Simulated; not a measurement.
# V_Cu (−1) in a 48-atom cell of AlCuCl4 (P-42c), part 2 of 2

Aim: the structure, spin and electronic states of V_Cu in AlCuCl4 (P-42c) with charge −1. The model is a cell of 48 host atoms with 1 Cu taken out.

Plane-wave PAW DFT, PBEsol; relaxation and single points of a defect supercell at fixed charge in a uniform background.

So far: The starting structure; Relaxation, PBEsol.

## Step 3: Single point on the relaxed structure

Level of this step: plane-wave PAW DFT, PBEsol; single point of a charged defect supercell on the structure relaxed with PBEsol.

This run also reports how far each state near the gap is spread.

Contents of qm1.point/input.yaml:

```yaml
crystal:
  checkpoint: "../qm1.relax.run"
  host: checkpoint
total_charge: -1
basis:
  ecutwfc: 420
  xc_grid: 2
hamiltonian:
  xc: pbesol
kpoints:
  mp_grid: { grid: [1, 1, 1] }
scf:
  occupations: { method: fermi_dirac, width: 0.01 }
  max_iter: 100
output:
  forces: true
  eigenvalues: true
  charged_corrections:
    epsilon: [3.12, 3.12, 3.28]
    static_epsilon: [4.27, 4.27, 5.45]
    defect_position: [0.25, 0.75, 0.5]
  eigenstates: { localisation: true }
  populations: true
  band_densities: [{ bands: [v1, v1] }, { bands: [c1, c1] }]
  write_density: true
  write_potential: true
  volumetric_format: npy
  elf: true
checkpoint:
  read: "../qm1.relax.run"
  write: "../qm1.point.run"
  compress: false
  write_wavefunctions: false
  write_every: 100000
```

Run with:

```bash
> dft run input.yaml --threads 4 --pin off --max-ram 6594MiB --backend cpu --events-out ev --progress --plain --runs-dir out
```

Numbers of over 12 decimals in the logs are rounded to 6 here.

The program printed:

```text
[...]
crystal.checkpoint: the structure is that of <dir>, a `relax` run, at its step 4: its result, under pbesol at a charge of -1 e; 47 atoms read, 0 with a starting moment; crystal.structure_sha256 for this input is
[...]
Crystal: 47 atoms, lattice volume = 1158.261 Å³
Basis set: ecut = 420 eV, 22517 PW (Γ), exchange–correlation on 180×180×180 points (8 copies of the dense FFT grid, shifted against one another)
Bands: 238, of which v1, the nominal top of the filled ones, is band 191 counted from 1 (190 counted from 0)
Symmetry: 1 space group operations
[...]
k-points: 1
[...]
SCF iter   2: F=-84314.947250 eV  HF=-84314.947250 eV  |F-HF|=1.10e-8  |Δ(HF+E_count)|=   2.58e-6  Δρ=1.24e-6  dr2=3.21e-8  ethr=2.01e-11  ⟨swp⟩=8.0  Hψ=1332  notcnv=0
SCF 1 converged in 2 iterations: F = -84314.947250 eV  dr2 = 3.21e-8
[...]
SCF converged after 2 iterations
Free energy (F): -84314.947250 eV
[...]
Internal energy: -84314.947250 eV  (E = F + TS)
E sigma→0 (E₀):  -84314.947250 eV
Fermi energy:    4.645028 eV
[...]
--- Forces (eV/Å), atoms counted from 1 ---
  atom   1  Al     0.00724673    -0.00031006    -0.00041693
  atom   2  Al     0.00189819    -0.00121260    -0.01017593
  [... 1 atom left out ...]
  atom   4  Al    -0.00127018    -0.01420765    -0.00779728
  atom   5  Al     0.00746989    -0.00181350     0.00583574
  atom   6  Al    -0.01300857     0.00000530     0.00256698
  [... 14 atoms left out ...]
  atom  21  Cl    -0.00733783     0.00233961     0.00084652
  [... 3 atoms left out ...]
  atom  25  Cl    -0.00528566     0.00280481    -0.00146366
  [... 3 atoms left out ...]
  atom  29  Cl    -0.00449452    -0.00043190    -0.00012768
  [... 3 atoms left out ...]
  atom  33  Cl    -0.00247879     0.00170339     0.01017456
  [... 5 atoms left out ...]
  atom  39  Cl     0.00241958    -0.00829394    -0.00922051
  [... 5 atoms left out ...]
  atom  45  Cl     0.00108342    -0.00387223    -0.00614363
  [... 2 atoms left out ...]
  max |Σ_I F_I| component: 8.89e-5 eV/Å
[...]
F Makov-Payne    = n/a  (the rows are of the electrons' constant alone; dft place-levels tells what screens the charge)
[...]
--- Band table (eV) ---
[...]
--- Löwdin populations: 47 sites ---
  site symbol       q [e]
     0     Al      2.1507
     1     Al      2.1499
  [... 1 atom left out ...]
     3     Al      2.1505
     4     Al      2.1498
     5     Al      2.1504
  [... 14 atoms left out ...]
    20     Cl      7.2994
  [... 3 atoms left out ...]
    24     Cl      7.3139
  [... 3 atoms left out ...]
    28     Cl      7.3142
  [... 3 atoms left out ...]
    32     Cl      7.3136
  [... 5 atoms left out ...]
    38     Cl      7.3000
  [... 5 atoms left out ...]
    44     Cl      7.3137
  [... 2 atoms left out ...]
  spilling = 0.007291 (of n_electrons = 382.000000)
--- Band densities, each state counted as filled ---
  window                                       electrons  max residual (eV)  cut levels
  bands: [v1, v1]                               2.000000            8.8e-10           0
  bands: [c1, c1]                               2.000000             1.2e-4           0
```

The job ended after 6.3 s (4 threads of Arm Neoverse V2, shared host; peak memory 1.3 GiB).

From eigenstates.tsv, first k-point; energies on the run's zero. The participation number counts the atoms that a state is spread over, of 47; bands count from 0.

| spin | band | energy (eV) | occupation | participation | largest share on | share |
| --- | --- | --- | --- | --- | --- | --- |
| both | 185 | 3.125 | 2.00 | 6.6 | Cu13 | 0.26 |
| both | 186 | 3.154 | 2.00 | 6.1 | Cu10 | 0.23 |
| both | 187 | 3.186 | 2.00 | 8.0 | Cu12 | 0.23 |
| both | 188 | 3.194 | 2.00 | 1.9 | Cu12 | 0.72 |
| both | 189 | 3.198 | 2.00 | 1.9 | Cu12 | 0.72 |
| both | 190 | 3.296 | 2.00 | 3.0 | Cu12 | 0.56 |
| both | 191 | 5.994 | 0.00 | 42.8 | Cu14 | 0.04 |
| both | 192 | 7.206 | 0.00 | 22.8 | Cu14 | 0.11 |
| both | 193 | 7.380 | 0.00 | 26.8 | Cu10 | 0.07 |
| both | 194 | 7.437 | 0.00 | 30.7 | Al7 | 0.08 |
| both | 195 | 7.442 | 0.00 | 35.5 | Al1 | 0.06 |

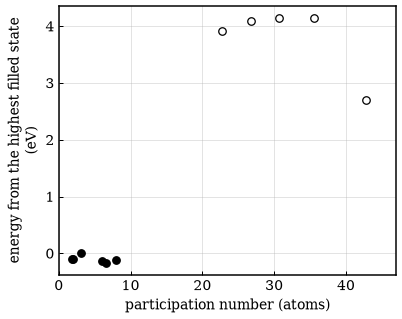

States next to the filling edge at the first k-point: energy against spread. Filled marks are occupied, open marks empty.

Under PBEsol at the zone centre alone, the highest filled state is spread over 3 of 47 atoms, and the lowest empty one, 2.70 eV above it, is spread over 43 of 47 atoms.

Löwdin populations of the atoms near the centre, and their excess over far atoms of the same element, which can also hold differences between inequivalent host sites (the log counts sites from 0):

```csv
atom,distance from the centre (Å),electrons,excess
Cl45,2.35,7.314,0.024
Cl33,2.36,7.314,0.024
Cl29,2.37,7.314,0.025
Cl25,2.39,7.314,0.025
Al4,3.62,2.150,0.000
Al6,3.62,2.150,0.000
Al5,3.64,2.150,-0.001
Al2,3.65,2.150,-0.001
```

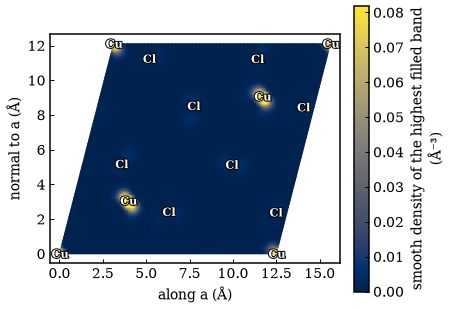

Smooth density of the highest filled band in the ab plane at fractional z = 0.500, through the centre, with atoms of Cu and Cl within 0.45 Å of it.

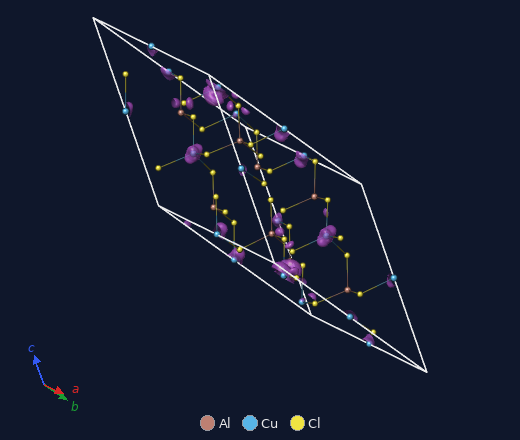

Surface of smooth density of the highest filled band = 0.028 Å⁻³, which holds about 70 % of the integral of its size. Bonds to atoms that aren't drawn are left out.

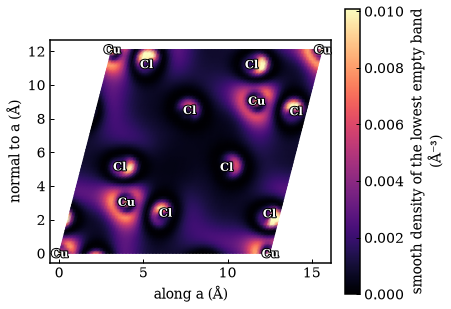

Smooth density of the lowest empty band in the ab plane at fractional z = 0.500, through the centre, with atoms of Cu and Cl within 0.45 Å of it.

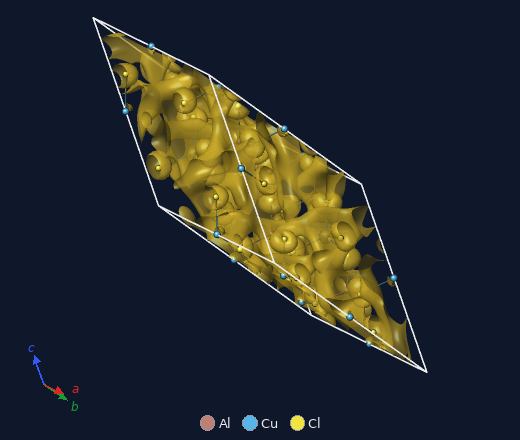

Surface of smooth density of the lowest empty band = 0.0016 Å⁻³, which holds about 70 % of the integral of its size. Bonds to atoms that aren't drawn are left out.

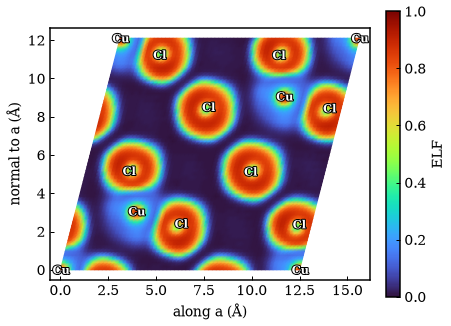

ELF in the ab plane at fractional z = 0.500, through the centre, with atoms of Cu and Cl within 0.45 Å of it. It is the smooth field of the valence electrons, not physical close to the nuclei.

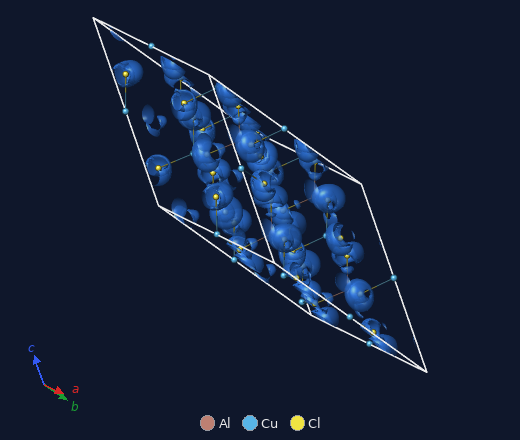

Surface of ELF = 0.85. Bonds to atoms that aren't drawn are left out.

## Step 4: A variation

The first relaxation is repeated from undisplaced atoms, with a change in its input.

Contents of qm1.try1/input.yaml:

```yaml
crystal:
  lattice:
    - [-5.41419251, 5.41419251, 9.87823215]
    - [5.41419251, -5.41419251, 9.87823215]
    - [5.41419251, 5.41419251, -9.87823215]
  atoms:
    - { symbol: Al, position: [0.375, 0.125, 0.25] }
    - { symbol: Al, position: [0.375, 0.625, 0.75] }
    - { symbol: Al, position: [0.875, 0.125, 0.75] }
[... 1 atom line left out ...]
    - { symbol: Al, position: [0.375, 0.125, 0.75] }
    - { symbol: Al, position: [0.375, 0.625, 0.25] }
    - { symbol: Al, position: [0.875, 0.125, 0.25] }
[... 11 atom lines left out ...]
    - { symbol: Cl, position: [0.55372254, 0.07143163, 0.75116377] }
[... 2 atom lines left out ...]
    - { symbol: Cl, position: [0.32026786, 0.80255876, 0.24883623] }
[... 3 atom lines left out ...]
    - { symbol: Cl, position: [0.32143163, 0.80372254, 0.75116377] }
[... 3 atom lines left out ...]
    - { symbol: Cl, position: [0.19627746, 0.94744124, 0.5177091] }
[... 3 atom lines left out ...]
    - { symbol: Cl, position: [0.42973214, 0.67856837, 0.4822909] }
[... 5 atom lines left out ...]
    - { symbol: Cl, position: [0.92856837, 0.67973214, 0.4822909] }
    - { symbol: Cl, position: [0.19744124, 0.44627746, 0.5177091] }
[... 4 atom lines left out ...]
    - { symbol: Cl, position: [0.05255876, 0.57026786, 0.24883623] }
[... 1 atom line left out ...]
    - { symbol: Cl, position: [0.55255876, 0.57026786, 0.74883623] }
  supercell: [1, 1, 1]
  defects: [{ vacancy: 13 }]
total_charge: -1
basis:
  ecutwfc: 420
  xc_grid: 2
hamiltonian:
  xc: pbesol
kpoints:
  mp_grid: { grid: [1, 1, 1] }
scf:
  occupations: { method: fermi_dirac, width: 0.01 }
  max_iter: 100
output:
  forces: true
  charged_corrections:
    epsilon: [3.12, 3.12, 3.28]
    static_epsilon: [4.27, 4.27, 5.45]
    defect_position: [0.25, 0.75, 0.5]
relax:
  f_tol: 0.03
  max_steps: 40
  escape_saddle: false
```

The program printed:

```text
[...]
Crystal: 47 atoms, lattice volume = 1158.261 Å³
Basis set: ecut = 420 eV, 22517 PW (Γ), exchange–correlation on 180×180×180 points (8 copies of the dense FFT grid, shifted against one another)
Bands: 238, of which v1, the nominal top of the filled ones, is band 191 counted from 1 (190 counted from 0)
Symmetry: 4 space group operations
[...]
k-points: 1
[...]
SCF iter   1: F=—  HF=-84315.822540 eV  |F-HF|=—  |Δ(HF+E_count)|=         —  Δρ=2.61e-2  dr2=5.71e0  ethr=1.77e-3  ⟨swp⟩=8.0  Hψ=1058  notcnv=0  defer=19
[...]
SCF iter  10: F=-84314.771877 eV  HF=-84314.771887 eV  |F-HF|=1.01e-5  |Δ(HF+E_count)|=   2.26e-6  Δρ=3.24e-5  dr2=7.57e-6  ethr=5.89e-9  ⟨swp⟩=4.0  Hψ=741  notcnv=0
SCF 1 converged in 10 iterations: F = -84314.771877 eV  dr2 = 7.57e-6
[...]
relax step   1: F+E_penalty+E_count = -84314.77187739 eV  Δ(F+E_penalty+E_count) = +0.000e0 eV  max|allowed force component| = 6.444e-1 eV/Å  Δτ_max = 0.0000 Å  (10 SCF iters, dr2 threshold 2.25e-5 eV, accepted)
[...]
relax step   2: F+E_penalty+E_count = -84314.91712348 eV  Δ(F+E_penalty+E_count) = -1.452e-1 eV  max|allowed force component| = 2.913e-1 eV/Å  Δτ_max = 0.0839 Å  (6 SCF iters, dr2 threshold 2.60e-5 eV, accepted)
[...]
relax step   5: F+E_penalty+E_count = -84314.94830833 eV  Δ(F+E_penalty+E_count) = -1.374e-3 eV  max|allowed force component| = 4.151e-2 eV/Å  Δτ_max = 0.0152 Å  (8 SCF iters, accepted)
[...]
relax step   6: F+E_penalty+E_count = -84314.94923302 eV  Δ(F+E_penalty+E_count) = -9.247e-4 eV  max|allowed force component| = 8.363e-3 eV/Å  Δτ_max = 0.0182 Å  (8 SCF iters, accepted)
NSCF: frozen V_eff on 1 k-points
[...]
SCF converged after 8 iterations
Free energy (F): -84314.949233 eV
[...]
Internal energy: -84314.949233 eV  (E = F + TS)
E sigma→0 (E₀):  -84314.949233 eV
Fermi energy:    4.644719 eV
[...]
--- Forces (eV/Å), atoms counted from 1 ---
  atom   1  Al    -0.00417952    -0.00424208     0.00606549
  atom   2  Al    -0.00340764     0.00196499    -0.00318680
  [... 1 atom left out ...]
  atom   4  Al     0.00340764    -0.00196499    -0.00318680
  atom   5  Al     0.00196499     0.00340764     0.00318680
  atom   6  Al    -0.00196499    -0.00340764     0.00318680
  [... 14 atoms left out ...]
  atom  21  Cl    -0.00083953     0.00645632    -0.00213926
  [... 3 atoms left out ...]
  atom  25  Cl    -0.00185548     0.00041783    -0.00239394
  [... 3 atoms left out ...]
  atom  29  Cl     0.00041783     0.00185548     0.00239394
  [... 3 atoms left out ...]
  atom  33  Cl    -0.00041783    -0.00185548     0.00239394
  [... 6 atoms left out ...]
  atom  40  Cl     0.00645632     0.00083953     0.00213926
  [... 4 atoms left out ...]
  atom  45  Cl     0.00185548    -0.00041783    -0.00239394
  [... 2 atoms left out ...]
  max |Σ_I F_I| component: 4.77e-18 eV/Å
[...]
--- Band table (eV) ---
[...]
--- Relaxed structure (6 steps of the walk, 6 accepted, 0 SCFs on fresh bases) ---
  F+E_penalty+E_count = -84314.94923302 eV   max|allowed force component| = 8.363e-3 eV/Å
  atoms:
    - { symbol: Al, position: [0.374339, 0.124035, 0.247987] }
    - { symbol: Al, position: [0.375308, 0.633825, 0.756656] }
    [... 1 atom left out ...]
    - { symbol: Al, position: [0.877169, 0.618652, 0.243344] }
    - { symbol: Al, position: [0.366175, 0.122831, 0.741483] }
    - { symbol: Al, position: [0.381348, 0.624692, 0.258517] }
    [... 14 atoms left out ...]
    - { symbol: Cl, position: [0.323616, 0.798909, 0.247711] }
    [... 3 atoms left out ...]
    - { symbol: Cl, position: [0.325255, 0.809123, 0.761350] }
    [... 3 atoms left out ...]
    - { symbol: Cl, position: [0.190877, 0.952226, 0.516131] }
    [... 3 atoms left out ...]
    - { symbol: Cl, position: [0.436095, 0.674745, 0.483869] }
    [... 6 atoms left out ...]
    - { symbol: Cl, position: [0.201091, 0.448802, 0.524707] }
    [... 4 atoms left out ...]
    - { symbol: Cl, position: [0.047774, 0.563905, 0.238650] }
    [... 2 atoms left out ...]
```

Wall time 38 s (4 threads); peak memory 1.4 GiB; 2.4 min of CPU time.

The change under test: symmetric start. Keys that steer the run, such as step limits, occupations and the start, can differ too, as the input shows.

The steps of the relaxation:

```csv
step,energy less that of the first step (eV),largest force component (eV/Å)
1,0.0000,0.6444
2,-0.1452,0.2913
3,-0.1728,0.0715
4,-0.1751,0.0605
5,-0.1764,0.0415
6,-0.1774,0.0084
```

Forces are held to the 4 operations that the run works with; a distortion that breaks them can't arise in this run.

The atoms that moved most (Å):

```csv
atom,dx,dy,dz,length
Al2,0.082,-0.010,0.024,0.086
Al6,0.010,0.082,-0.024,0.086
Al4,-0.082,0.010,0.024,0.086
Al5,-0.010,-0.082,-0.024,0.086
Cl25,0.064,0.047,-0.010,0.079
Cl45,-0.064,-0.047,-0.010,0.079
Cl33,-0.047,0.064,0.010,0.079
Cl29,0.047,-0.064,0.010,0.079
```

With the change (symmetric start) the relaxation ends 0.002 eV below the first, level with it.

From the caveats of place-levels on the PBEsol run of this state at the zone centre alone, each cut to its opening words:

- charge −1: how wide its charge is, is not read beside other atoms or cores, and a band state would take no correction
- charge −1: its only k-point is the zone centre, where a defect's energies can be off by tenths of an eV or more
- charge −1: its alignment with the host at atomic sites is doubtful: the mean over the far sites moves by +0.0623 eV from their farther parts to their nearer, more than [...]

The relaxation ends 3.8 meV an atom lower, with a largest force component of 0.0084 eV/Å.

## Step 5: Results

| Item | Value |
| --- | --- |
| charge | −1 |
| total moment | none, the run has no spin polarisation |
| energy gained in the first finished relaxation of this state as set up | 0.81 eV, from the randomly displaced start |
| largest displacement from the ideal sites | 0.10 Å |
| atoms nearest to the centre | Cl 2.35, Cl 2.36, Cl 2.37, Cl 2.39, Al 3.62, Al 3.62, Al 3.64, Al 3.65 Å |
| correction by place-levels, image charge and alignment (PBEsol) | 0.64 eV |
| highest filled state at the first k-point | spread over 3 of 47 atoms |
| lowest empty state at the first k-point | 2.70 eV above it, spread over 43 of 47 atoms |

At charge −1 the cell relaxes by 0.81 eV from its start (a figure that depends in part on that start) in its first finished relaxation; after the last one (PBEsol) atoms stand up to 0.10 Å from the ideal sites; at the first k-point the highest filled state is spread over 3 of 47 atoms and the lowest empty one lies 2.70 eV above it. place-levels (PBEsol) holds charge −1 at 0 μB, and puts (0/−1) at 0.16 eV above the valence top, with a gap of 2.59 eV. The energy fell by 0.809 eV from the randomly displaced start; against the sites as typed, Al4 ends farthest off, by 0.10 Å, once the mean shift is taken out. With the change (symmetric start) the relaxation ends 0.002 eV below the first, level with it. What this leaves open: sampling at the zone centre alone can move energies of charged and open-shell states by tenths of an eV or more in cells of this size; PBEsol makes the gap too small and tends to spread out bound carriers.

[Logs are printed without paths, hosts, clocks, repeated set-up lines and the standing remarks that a program may print on its own settings, such as how far it seeks lower states.]

[Hosts, paths, dates, database ids (printed as entryN), source tags and the programs' standing remarks are cut or masked in the printed files.]

[A defect's name tells the site on which it was built; relaxed atoms can leave that site.]

[For some hosts the program warned that the k-mesh of the response run may be too coarse for force constants and the static dielectric constant; such warnings are not shown here.]
